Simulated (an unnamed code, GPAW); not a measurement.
# Accuracy in the optics of TiS2

Settings are changed, step by step, from a base run on TiS2. The cell is first relaxed with the unnamed code.

Main program and level: GPAW 26.7.0; DFT, revPBE, plane-wave PAW (GPAW data sets), scalar-relativistic, RPA, optical limit.

## (1) Starting point

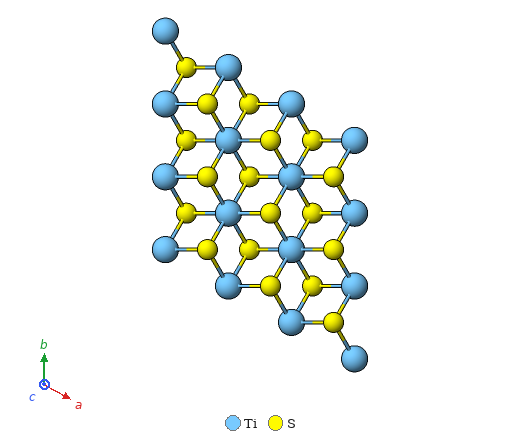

Start, viewed from above; titanium blue, sulfur yellow. 3×3×1 cells are drawn. Some periodic images of atoms are drawn too.

The cell holds 3 atoms: 1 Ti and 2 S. Its edges and angles: a = 3.412 Å, b = 3.412 Å, c = 29.495 Å, α = 90.0°, β = 90.0°, γ = 120.0°. It derives from TiS2. One layer cut from layered TiS2. Vacuum lies along c. The height across the vacuum is the one that the program set for its solve, not the one typed.

Structure file:

```cif
data_structure
_symmetry_space_group_name_H-M 'P 1'
_symmetry_Int_Tables_number 1
_cell_length_a 3.4120
_cell_length_b 3.4120
_cell_length_c 29.4950
_cell_angle_alpha 90.000
_cell_angle_beta 90.000
_cell_angle_gamma 120.000
_cell_volume 297.37
loop_
_atom_site_label
_atom_site_type_symbol
_atom_site_fract_x
_atom_site_fract_y
_atom_site_fract_z
_atom_site_occupancy
Ti1 Ti 0.00000 0.00000 0.31950 1
S2 S 0.33333 0.66667 0.27123 1
S3 S 0.66667 0.33333 0.36777 1
```

## (2) Relaxation

Spectra hang on bond lengths, so the cell is first brought to its minimum.

This step: DFT, revPBE, plane-wave PAW, default files, scalar-relativistic, relaxation (unnamed code).

input.yaml

```yaml
crystal:
  lattice:
    - [3.412, 0.0, 0.0]
    - [-1.706, 2.95487868, 0.0]
    - [0.0, 0.0, 18.8475]
  atoms:
    - { symbol: Ti, position: [0.0, 0.0, 0.5] }
    - { symbol: S, position: [0.33333333, 0.66666667, 0.42445948] }
    - { symbol: S, position: [0.66666667, 0.33333333, 0.57554052] }
  periodic: [true, true, false]
kpoints:
  mp_grid: { grid: [8, 8, 1] }
scf:
  occupations: { method: fermi_dirac, width: 0.05 }
hamiltonian:
  xc: revpbe
output:
  forces: true
  stress: true
  write_density: true
  write_potential: true
  elf: true
  volumetric_format: npy
relax:
  f_tol: 0.02
  max_steps: 50
  cell: {}
```

The run is started by

```
$ dft run input.yaml --threads 1 --pin off --max-ram 4096MiB --backend cpu --events-out ev --progress --plain --runs-dir out
```

Numbers of over 12 decimals in the logs are rounded to 6 here.

Log:

```text
[...]
F+E_penalty+E_count = -4315.82279390 eV   max|allowed force component| = 1.965e-2 eV/Å   (the final SCF, on the basis selected at the relaxed cell)
  cell:  # Å, volume = 303.5975 Å³
    - [3.447542, 0, 0]
    - [-1.723771, 2.985659, 0]
    - [0, 0, 29.495000]
  atoms:
    - { symbol: Ti, position: [0, 0, 0.319503] }
    - { symbol: S, position: [0.333333, 0.666667, 0.271477] }
    - { symbol: S, position: [0.666667, 0.333333, 0.367530] }
[key lines of the parts left out:]
SCF converged after 6 iterations
Free energy (F): -4315.822794 eV
Fermi energy:    -5.741282 eV
P = ½ c Tr σ = 0.0076 N/m
```

Run time: 12 s. Hardware: 1 thread of Arm Neoverse V2, shared host; peak memory 0.47 GiB.

With the open boundary the program solves in a cell lengthened to 29.5 Å along the normal; volumes below are of that cell.

Relaxation path:

```tsv
step	energy less that of the first step (eV)	largest force component (eV/Å)	volume (Å³)
1	0.0000	0.1200	297.37
2	-0.0057	0.0192	301.35
3	-0.0062	0.0197	303.60
4*	-0.0063	0.0196	303.60
```

Relaxation steps marked * repeat the geometry before them on a plane-wave basis chosen anew for their cell, so energy and pressure can jump there.

The run keeps the 12 symmetry operations that it works with, so distortions that break them were not tested.

```tsv
cell as run	before	after	change
a (Å)	3.412	3.448	+1.0 %
b (Å)	3.412	3.448	+1.0 %
```

Final coordinates:

```xyz
3
Lattice="3.4475 0.0000 0.0000 -1.7238 2.9857 0.0000 0.0000 0.0000 29.4950" Properties=species:S:1:pos:R:3
Ti    0.0000    0.0000    9.4237
S     0.0000    1.9904    8.0072
S     1.7238    0.9952   10.8403
```

The relaxation ends with a largest force component of 0.020 eV/Å.

## (3) Ground state

The self-consistent density comes first; it also tells whether there is a gap, which decides the occupations and the need for a Drude term.

This step: DFT, revPBE, plane-wave PAW (GPAW data sets), scalar-relativistic, ground state (GPAW 26.7.0).

The cell differs from the one that the last finished run ended in (c 29.495 → 18.848 Å).

gs.py

```python
from ase import Atoms
from ase.dft.bandgap import bandgap
from gpaw import GPAW, PW, FermiDirac

atoms = Atoms(['Ti', 'S', 'S'],
              cell=[[3.44754201, 0.00000000, 0.00000000],
                    [-1.72377101, 2.98565896, 0.00000000],
                    [0.00000000, 0.00000000, 18.84750000]],
              scaled_positions=[[0.00000000, 0.00000000, 0.50000000],
                                [0.33333333, 0.66666667, 0.42484169],
                                [0.66666667, 0.33333333, 0.57515831]],
              pbc=[True, True, False])
atoms.calc = GPAW(mode=PW(450), xc='revPBE', kpts={'size': (8, 8, 1), 'gamma': True},
                  occupations=FermiDirac(0.05), maxiter=150, txt='gs.txt')
print('energy (eV)', atoms.get_potential_energy())
print('Fermi level (eV)', atoms.calc.get_fermi_level())
print('valence electrons', atoms.calc.get_number_of_electrons())
print('gap (eV)', bandgap(atoms.calc, output=None)[0])
print('direct gap (eV)', bandgap(atoms.calc, direct=True, output=None)[0])
atoms.calc.write('gs.gpw')
```

The run is started by

```
$ OMP_NUM_THREADS=1 python gs.py
```

Log:

```text
__  _  _
 | _ |_)|_||  |
 |__||  | ||/\| - 26.7.0

Versions:
  Python: 3.12.14
  ASE:    3.29.0
  Numpy:  2.5.5
  Scipy:  1.18.1
  Libxc:  7.0.0

Input parameters:
  mode=PW(ecut=450.000000),
  kpts=MonkhorstPack(size=(8, 8, 1), gamma=True),
  maxiter=150,
  occupations=Occupations(name='fermi-dirac', width=0.05, fixmagmom=False),
  xc=XC(name='revPBE')

Diagonalizing LCAO Hamiltonian
Converting LCAO to pw mode

[...]
|         17 |         2.839 |     0.000 |
|         18 |         3.130 |     0.000 |

Gap: 0.173 eV
Transition (v -> c):
  (s=0, k=0, n=11, [0.00, 0.00, 0.00]) -> (s=0, k=16, n=12, [0.50, 0.00, 0.00])
Direct/indirect transitions are different
Direct gap: 0.487 eV
Transition at: (s=0, k=0, n=11, [0.00, 0.00, 0.00])
vacuum-level: 3.458  # V

--- standard output ---
energy (eV) -17.854764
Fermi level (eV) -2.284732
valence electrons 24.0
gap (eV) 0.173497
direct gap (eV) 0.486611
[key lines of the parts left out:]
Converged in 14 steps
Free energy:     -17.856831
dipole moment: (-5.513079, -9.548932, 0.000004)  # |e|*Ang
```

Read-outs, printed or worked out from the files:

```
energy                 : -17.85 eV
Fermi energy           : -2.285 eV
gap on the k-mesh      : 0.1735 eV
direct gap on the mesh : 0.4866 eV
electrons              : 24
```

There is a gap, 0.17 eV on this mesh (points off the mesh can give less), so no carriers' term is needed.

## (4) Bands for the response

At the fixed density, many empty bands are solved on the mesh of the response, since the spectrum sums over them.

This step: DFT, revPBE, plane-wave PAW (GPAW data sets), scalar-relativistic, bands at fixed density (GPAW 26.7.0).

nscf.py

```python
from ase.dft.bandgap import bandgap
from gpaw import GPAW, FermiDirac

calc = GPAW('gs.gpw').fixed_density(kpts={'size': (18, 18, 1), 'gamma': True}, nbands=53, convergence={'bands': 47},
                                    occupations=FermiDirac(0.001), txt='nscf.txt')
print('gap (eV)', bandgap(calc, output=None)[0])
print('direct gap (eV)', bandgap(calc, direct=True, output=None)[0])
print('top band over the Fermi level (eV)', min(calc.get_eigenvalues(kpt=k)[46] for k in range(len(calc.get_ibz_k_points()))) - calc.get_fermi_level())
calc.write('full.gpw', mode='all')
```

The run is started by

```
$ OMP_NUM_THREADS=1 python nscf.py
```

Log:

```text
Diagonalizing LCAO Hamiltonian
Converting LCAO to pw mode
convergence criteria:
- Maximum integral of absolute [eigenst]ate change: 4e-08 eV^2 / valence electron
maximum number of iterations: 150

SCF iterations
|iter     |      energy | eigst |  dens |
|iter:   1||             | +3.42 |       |
|iter:   2||             | +2.05 |       |
|iter:   3||             | +1.15 |       |
[...]
|iter:  16||             | -6.74 |       |
|iter:  17||             | -7.11 |       |
|iter:  18||             | -7.62c|       |
SCF steps: 18
  __  _  _
 | _ |_)|_||  |
 |__||  | ||/\| - 26.7.0

Versions:
  Python: 3.12.14
  ASE:    3.29.0
  Numpy:  2.5.5
  Scipy:  1.18.1
  Libxc:  7.0.0

Input parameters:
  mode=PW(ecut=450.000000),
  convergence={'bands': 47},
  gpts=array([18, 18, 96]),
  kpts=MonkhorstPack(size=(18, 18, 1), gamma=True),
  maxiter=150,
  nbands=53,
  occupations=Occupations(name='fermi-dirac', width=0.001, fixmagmom=False),
  parallel={},
  xc=XC(name='revPBE')

--- standard output ---
gap (eV) 0.173497
direct gap (eV) 0.486611
top band over the Fermi level (eV) 17.553527
```

## (5) Dielectric function, RPA

Local fields let the induced charge screen the field inside the cell, which as a rule lowers ε, most along directions where the density is uneven.

This step: DFT, revPBE, plane-wave PAW (GPAW data sets), scalar-relativistic, RPA, optical limit (GPAW 26.7.0).

df.py

```python
from gpaw.response.df import DielectricFunction

df = DielectricFunction('full.gpw', frequencies={'type': 'nonlinear', 'domega0': 0.03, 'omega2': 8},
                        ecut=50,
                        eta=0.1,
                        nbands=47,
                        truncation='2D',
                        txt='df.txt')
for direction in ['x', 'z']:
    df.get_polarizability(xc='RPA', direction=direction, filename=f'df_{direction}.csv')
```

The run is started by

```
$ OMP_NUM_THREADS=1 python df.py
```

Log:

```text
Using integrator: PointIntegrator
NonLinearFrequencyDescriptor(from 0.000 to 80.325 eV, 520 points)
Nonperiodic BCs:  [False False  True]
Using integrator: PointIntegrator
NonLinearFrequencyDescriptor(from 0.000 to 80.325 eV, 520 points)
Nonperiodic BCs:  [False False  True]

Calculating chi0 body with:
    Ground state adapter containing:
    Number of spins: 1
    Number of kpoints: 324
    Number of irreducible kpoints: 91
    Number of completely occupied states: 12
    Number of partially occupied states: 12

    Linear response parametrization:
    q_c: [0.0, 0.0, 0.0]
[...]
Calculating chi0 optical extensions with:
    Ground state adapter containing:
    Number of spins: 1
    Number of kpoints: 324
    Number of irreducible kpoints: 91
    Number of completely occupied states: 12
    Number of partially occupied states: 12

    Linear response parametrization:
    Number of frequency points: 520
    Planewave cutoff: 50.0
    Number of bands: 47
    Number of planewaves: 123
    Broadening (eta): 0.1
Integrating chi0 head and wings.

Symmetries of q_c:
    Direct symmetries (Uq -> q): 4
    Indirect symmetries (TUq -> q): 0
In total 4 allowed symmetries.

91 groups of equivalent kpoints. 71.913580% reduction.

Integral kind: spectral function wings
```

This step gave:

| Item | Value |
| --- | --- |
| static polarisability along x | 10.61 Å |

The absorbance of the free sheet, E ∥ x has structure finer than the step of the table below, so its rows give means over 1 eV, whole bins alone (the curve runs from 0 to 17.5 eV). Peaks (eV: height): 1.6: 11.1, 1.9: 10.7, 4.3: 12.2, 7.7: 5.75, 10.5: 9.92, 12.9: 7.38.

Sum at mesh points, not converged in k; values under the direct gap are tails of Lorentzian lines. Absorbance of the free sheet, E ∥ x against photon energy; means over each step:

```tsv
photon energy (eV)	absorbance of the free sheet, E ∥ x (%)
1	3.45
2	7.13
3	5.46
4	10.8
5	9.99
6	5.86
7	3.36
8	4.56
9	6.73
10	9.10
11	8.21
12	6.27
13	6.64
14	6.64
15	5.05
16	4.20
```

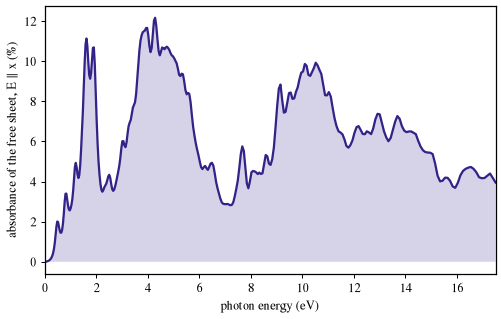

Absorbance of the free sheet, E ∥ x against photon energy.

## (6) Local-field cutoff, 100 eV

Local fields come from the short-wavelength part of the response; the cutoff sets how many plane waves describe it.

df.py

```python
from gpaw.response.df import DielectricFunction

df = DielectricFunction('full.gpw', frequencies={'type': 'nonlinear', 'domega0': 0.03, 'omega2': 8},
                        ecut=100,
                        eta=0.1,
                        nbands=47,
                        truncation='2D',
                        txt='df.txt')
for direction in ['z']:
    df.get_polarizability(xc='RPA', direction=direction, filename=f'df_{direction}.csv')
```

The run is started by

```
$ OMP_NUM_THREADS=1 python df.py
```

Log:

```text
Using integrator: PointIntegrator
NonLinearFrequencyDescriptor(from 0.000 to 80.325 eV, 520 points)
Nonperiodic BCs:  [False False  True]
Using integrator: PointIntegrator
NonLinearFrequencyDescriptor(from 0.000 to 80.325 eV, 520 points)
Nonperiodic BCs:  [False False  True]

Calculating chi0 body with:
    Ground state adapter containing:
    Number of spins: 1
    Number of kpoints: 324
    Number of irreducible kpoints: 91
    Number of completely occupied states: 12
    Number of partially occupied states: 12

    Linear response parametrization:
    q_c: [0.0, 0.0, 0.0]
[...]
Calculating chi0 optical extensions with:
    Ground state adapter containing:
    Number of spins: 1
    Number of kpoints: 324
    Number of irreducible kpoints: 91
    Number of completely occupied states: 12
    Number of partially occupied states: 12

    Linear response parametrization:
    Number of frequency points: 520
    Planewave cutoff: 100.0
    Number of bands: 47
    Number of planewaves: 433
    Broadening (eta): 0.1
Integrating chi0 head and wings.

Symmetries of q_c:
    Direct symmetries (Uq -> q): 4
    Indirect symmetries (TUq -> q): 0
In total 4 allowed symmetries.

91 groups of equivalent kpoints. 71.913580% reduction.

Integral kind: spectral function wings
```

The Im polarisability per area has structure finer than the step of the table below, so its rows give means over 1 eV, whole bins alone (the curve runs from 0 to 17.5 eV). Peaks (eV: height): base run 8.3: 0.228, 12.3: 0.230; local-field cutoff, 100 eV 8.3: 0.233, 12.4: 0.234.

The runs together. The Im polarisability per area by photon energy; means over each step:

```tsv
photon energy (eV)	base run (Å)	local-field cutoff, 100 eV (Å)
1	4.7e-4	4.5e-4
2	0.00301	0.00287
3	0.00523	0.00561
4	0.00823	0.00849
5	0.00859	0.00933
6	0.0233	0.0235
7	0.0659	0.0662
8	0.108	0.108
9	0.0671	0.0678
10	0.0973	0.0945
11	0.134	0.134
12	0.208	0.208
13	0.192	0.198
14	0.149	0.156
15	0.203	0.205
16	0.291	0.294
```

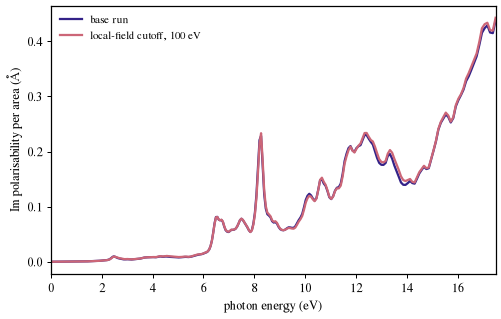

Im polarisability per area against photon energy.

## (7) Broadening, 0.02 eV

Only the lines' width or shape changes, not the transitions.

df.py

```python
from gpaw.response.df import DielectricFunction

df = DielectricFunction('full.gpw', frequencies={'type': 'nonlinear', 'domega0': 0.03, 'omega2': 8},
                        ecut=50,
                        eta=0.02,
                        nbands=47,
                        truncation='2D',
                        txt='df.txt')
for direction in ['x']:
    df.get_polarizability(xc='RPA', direction=direction, filename=f'df_{direction}.csv')
```

The run is started by

```
$ OMP_NUM_THREADS=1 python df.py
```

Log:

```text
Using integrator: PointIntegrator
NonLinearFrequencyDescriptor(from 0.000 to 80.325 eV, 520 points)
Nonperiodic BCs:  [False False  True]
Using integrator: PointIntegrator
NonLinearFrequencyDescriptor(from 0.000 to 80.325 eV, 520 points)
Nonperiodic BCs:  [False False  True]

Calculating chi0 body with:
    Ground state adapter containing:
    Number of spins: 1
    Number of kpoints: 324
    Number of irreducible kpoints: 91
    Number of completely occupied states: 12
    Number of partially occupied states: 12

    Linear response parametrization:
    q_c: [0.0, 0.0, 0.0]
[...]
Calculating chi0 optical extensions with:
    Ground state adapter containing:
    Number of spins: 1
    Number of kpoints: 324
    Number of irreducible kpoints: 91
    Number of completely occupied states: 12
    Number of partially occupied states: 12

    Linear response parametrization:
    Number of frequency points: 520
    Planewave cutoff: 50.0
    Number of bands: 47
    Number of planewaves: 123
    Broadening (eta): 0.02
Integrating chi0 head and wings.

Symmetries of q_c:
    Direct symmetries (Uq -> q): 4
    Indirect symmetries (TUq -> q): 0
In total 4 allowed symmetries.

91 groups of equivalent kpoints. 71.913580% reduction.

Integral kind: spectral function wings
```

Read-outs, printed or worked out from the files:

- static polarisability along x: 10.75 Å

The absorbance of the free sheet has structure finer than the step of the table below, so its rows give means over 1 eV, whole bins alone (the curve runs from 0 to 17.5 eV). Peaks (eV: height): base run 1.6: 11.1, 1.9: 10.7, 4.3: 12.2, 7.7: 5.75, 10.5: 9.92, 12.9: 7.38; broadening, 0.02 eV 1.6: 16.7, 1.9: 18.1, 4.0: 14.6, 4.2: 16.0, 4.6: 12.7, 9.2: 12.3, 10.1: 11.8.

The runs together. Absorbance of the free sheet against photon energy; means over each step:

```tsv
photon energy (eV)	base run (%)	broadening, 0.02 eV (%)
1	3.45	3.23
2	7.13	7.45
3	5.46	5.24
4	10.8	11.2
5	9.99	10.2
6	5.86	5.66
7	3.36	2.95
8	4.56	4.47
9	6.73	6.77
10	9.10	9.29
11	8.21	8.31
12	6.27	6.15
13	6.64	6.59
14	6.64	6.80
15	5.05	4.94
16	4.20	4.13
```

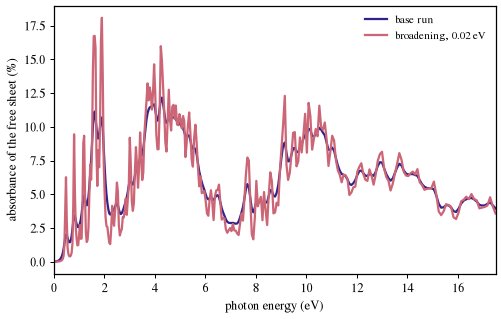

Absorbance of the free sheet, plotted against photon energy.

The static polarisability goes from 10.6 to 10.7 Å.

## (8) One more variant

In this try the input is made faulty on purpose, to show what that does.

df.py, as its differences from that of step 7:

```diff
@@ -3,4 +3,4 @@
 df = DielectricFunction('full.gpw', frequencies={'type': 'nonlinear', 'domega0': 0.03, 'omega2': 8},
-                        ecut=50,
-                        eta=0.02,
+                        ecut=1,
+                        eta=0.1,
                         nbands=47,
```

The run is started by

```
$ OMP_NUM_THREADS=1 python df.py
```

Log:

```text
Using integrator: PointIntegrator
NonLinearFrequencyDescriptor(from 0.000 to 80.325 eV, 520 points)
Nonperiodic BCs:  [False False  True]
Using integrator: PointIntegrator
NonLinearFrequencyDescriptor(from 0.000 to 80.325 eV, 520 points)
Nonperiodic BCs:  [False False  True]

Calculating chi0 body with:
    Ground state adapter containing:
    Number of spins: 1
    Number of kpoints: 324
    Number of irreducible kpoints: 91
    Number of completely occupied states: 12
    Number of partially occupied states: 12

    Linear response parametrization:
    q_c: [0.0, 0.0, 0.0]
    Number of frequency points: 520
    Planewave cutoff: 1.0
    Number of bands: 47
    Number of planewaves: 3
    Broadening (eta): 0.1

Integrating chi0 body.

Symmetries of q_c:
    Direct symmetries (Uq -> q): 4
    Indirect symmetries (TUq -> q): 0
In total 4 allowed symmetries.

91 groups of equivalent kpoints. 71.913580% reduction.

Integral kind: spectral function

Calculating chi0 optical extensions with:
    Ground state adapter containing:
    Number of spins: 1
    Number of kpoints: 324
    Number of irreducible kpoints: 91
    Number of completely occupied states: 12
    Number of partially occupied states: 12

    Linear response parametrization:
    Number of frequency points: 520
    Planewave cutoff: 1.0
    Number of bands: 47
    Number of planewaves: 3
    Broadening (eta): 0.1
Integrating chi0 head and wings.

Symmetries of q_c:
    Direct symmetries (Uq -> q): 4
    Indirect symmetries (TUq -> q): 0
In total 4 allowed symmetries.

91 groups of equivalent kpoints. 71.913580% reduction.

Integral kind: spectral function wings
```

The run finished. A setting was moved off its sound value on purpose, so it serves as a test and not as the result.

The fault put into the input: a local-field cutoff so low that hardly any G vector is left.

The base run's input doesn't have this fault.

The static polarisability goes from 10.6 to 11.2 Å.

The absorbance of the free sheet has structure finer than the step of the table below, so its rows give means over 1 eV, whole bins alone (the curve runs from 0 to 17.5 eV). Peaks (eV: height): sound run 1.6: 11.1, 1.9: 10.7, 4.3: 12.2, 7.7: 5.75, 10.5: 9.92, 12.9: 7.38; this run 1.6: 11.8, 3.9: 13.1, 7.7: 5.72, 10.5: 13.7.

The runs together. Table of absorbance of the free sheet by photon energy; means over each step:

```tsv
photon energy (eV)	sound run (%)	this run (%)
1	3.45	3.70
2	7.13	7.27
3	5.46	5.60
4	10.8	11.8
5	9.99	10.1
6	5.86	5.83
7	3.36	3.36
8	4.56	4.79
9	6.73	7.89
10	9.10	12.2
11	8.21	12.0
12	6.27	10.7
13	6.64	9.01
14	6.64	6.84
15	5.05	4.58
16	4.20	3.46
```

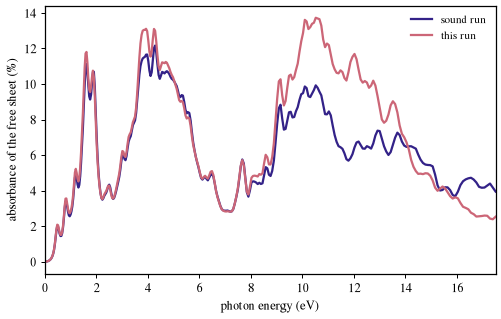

Absorbance of the free sheet against photon energy.

(Part 1 of 2 ends here.)

[Machine, clock and banner lines and Python warnings are left out of the logs.]

[Logs are printed without paths, hosts, clocks, repeated set-up lines and the standing remarks that a program may print on its own settings, such as how far it seeks lower states.]

[Hosts, paths, dates, database ids (printed as entryN), source tags and the programs' standing remarks are cut or masked in the printed files.]
